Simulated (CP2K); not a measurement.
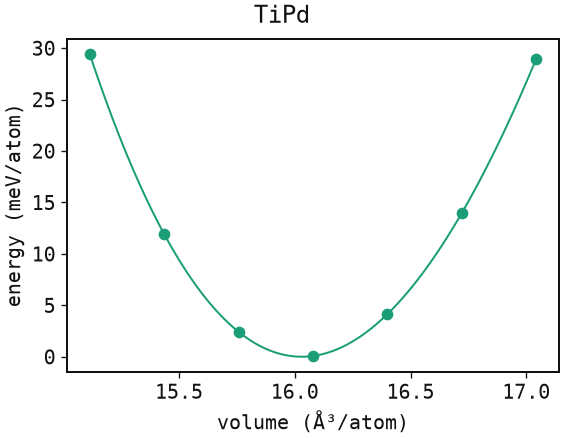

The picture above shows the energy against volume for TiPd, space group Pm-3m (No. 221).

Cell as given: a = 3.180 Å, b = 3.180 Å, c = 3.180 Å, α = 90.00°, β = 90.00°, γ = 90.00°; 2 atoms.

Computed with CP2K 2026.2: DFT in Gaussian orbitals with a plane-wave density, no spin polarisation; energies at scaled volumes of the given cell, shape and fractions fixed, counted from the fit's minimum, third-order Birch-Murnaghan fit. Level: r2SCAN.

- k mesh: 8×8×8
- occupations: Fermi–Dirac
- smearing width: 0.1 eV
- potentials: GTH SCAN with UZH TZVP basis
- density cutoff: 9184 eV
- program settings: ngrids 4, basis sets Pd TZVP-MOLOPT-SCAN-GTH-q18, basis sets Ti TZVP-MOLOPT-SCAN-GTH-q12, cutoff ry 675 Ry, rel cutoff ry 60 Ry

What equilibrium volume and bulk modulus follow from the curve?

Answer. A third-order Birch–Murnaghan fit gives V0 = 16.03 Å³/atom, B0 = 162 GPa and B′ = 4.4.

The computed values:

| volume (Å³/atom) | energy (meV/atom) |
| --- | --- |
| 15.11 | 29.46 |
| 15.44 | 11.95 |
| 15.76 | 2.43 |
| 16.08 | 0.07 |
| 16.40 | 4.14 |
| 16.72 | 13.98 |
| 17.04 | 28.97 |

Time and hardware: the r2SCAN equation of state behind this (2 atoms in its input) took 17 min on one thread of Arm Neoverse V2. The host was shared, so the time is rough.
